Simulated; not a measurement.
# Phonon dispersion of Ba

Barium (Ba, space group Im3̄m, No. 229), with a = 5.019 Å. Frequencies computed with PBE from force constants that density-functional perturbation theory gave on 4 × 4 × 4 wavevectors (a plane-wave cutoff of 770 eV and 12 × 12 × 12 k-points), at the computed lattice constants. The density of states beside it is slightly smoothed.

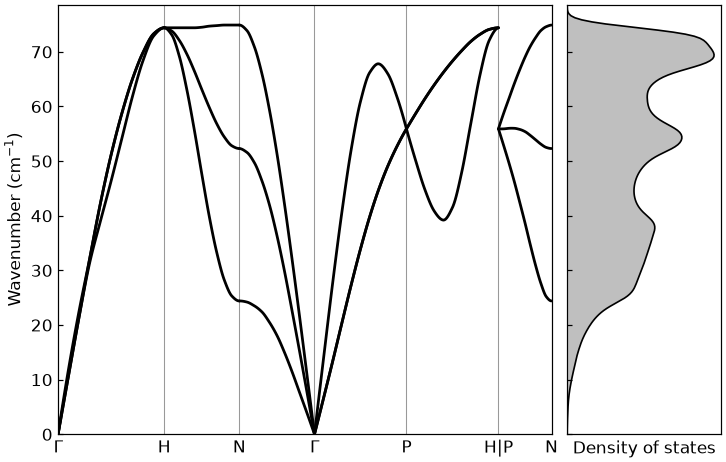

## Exercises

1. Which of the acoustic branches coincide along a line from Γ?
2. What is the highest frequency on the path, in cm⁻¹ and in THz?
3. What do the slopes of the acoustic branches at Γ tell?
4. How many atoms does the primitive cell hold, judging by the number of branches?

## Answers

1. Along Γ–P, for example, the two lowest branches coincide: they are the transverse acoustic pair, which reaches 55.9 cm⁻¹ at P.
2. 74.9 cm⁻¹, which is 2.25 THz.
3. The slopes of the acoustic branches next to Γ give speeds of sound towards H of 1.6 km/s for the two transverse waves and 1.8 km/s for the longitudinal one.
4. One: there are 3 branches, three for each atom.

Measured cost: 2.4 min on 4 threads of Arm Neoverse V1, shared host (DFPT phonons, PBE, Ba, 1 atom, k-mesh 12×12×12, cutoff 770 eV, q-mesh 4×4×4).
